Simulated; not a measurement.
# Charge states of K_i in KBr

A K interstitial, placed in a void with 8 neighbours (K_i) in KBr (Fm3̄m), in a supercell of 54 atoms, by HSE06. Formation energies are given under K-rich conditions. Each straight piece belongs to one charge state, whose charge is the slope; dots mark the transition levels.

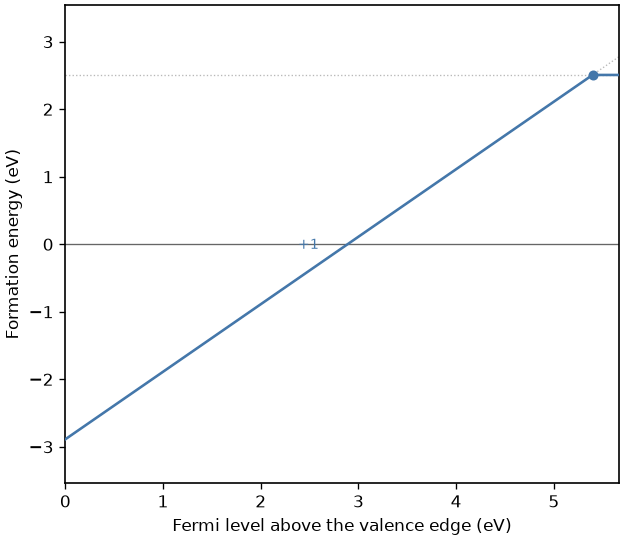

As the Fermi level rises through the gap, the lowest state goes +1 → 0. The transition level is ε(+1/0) = 5.40 eV, counted from the valence edge. The formation energy is negative below about 2.9 eV; the crystal would take up the defect until the Fermi level leaves that range.

Charge states from +1 to −1 were run. In charge state −1 carriers would sit in a band of the host, so it is left out. Only this site was run; in some charge states another one may be lower. The corrections for finite cell size reach 0.48 eV. The gap is 5.67 eV in HSE06. Each limit is set by that element alone; where another compound of these elements is stable, the true range is narrower.

Values given without a source come from calculations.

Measured cost of this study's runs, whether or not they are used above, all on 4 threads of Arm Neoverse V2, shared host:

| run | level | formula | atoms | charge | k-mesh | cutoff | wall time |
| --- | --- | --- | --- | --- | --- | --- | --- |
| relaxation of atoms, from a saved state | HSE06 | K28Br27 | 55 | -1 | 1×1×1 | 420 eV | 2.6 min |
| relaxation of atoms, from a saved state | HSE06, spin-polarised | K28Br27 | 55 | 0 | 1×1×1 | 420 eV | 5.3 min |
| relaxation of atoms, from a saved state | HSE06 | K28Br27 | 55 | +1 | 1×1×1 | 420 eV | 2.4 min |
| SCF, from a saved state | HSE06 | K28Br27 | 55 | -1 | 1×1×1 | 420 eV | 7.8 min |
| SCF and fields at the nuclei, from a saved state | HSE06, spin-polarised | K28Br27 | 55 | 0 | 1×1×1 | 420 eV | 15 min |
| SCF, from a saved state | HSE06 | K28Br27 | 55 | +1 | 1×1×1 | 420 eV | 6.7 min |
| SCF and bands | HSE06 | KBr | 2 | 0 | 3×3×3 | 420 eV | 3.4 min |
| place-levels (post-processing) | HSE06 | K28Br27 | 55 | 0 | – | – | 0.16 s |

Each time is that of one step. Some steps read the files of earlier runs, which need not all be listed here.
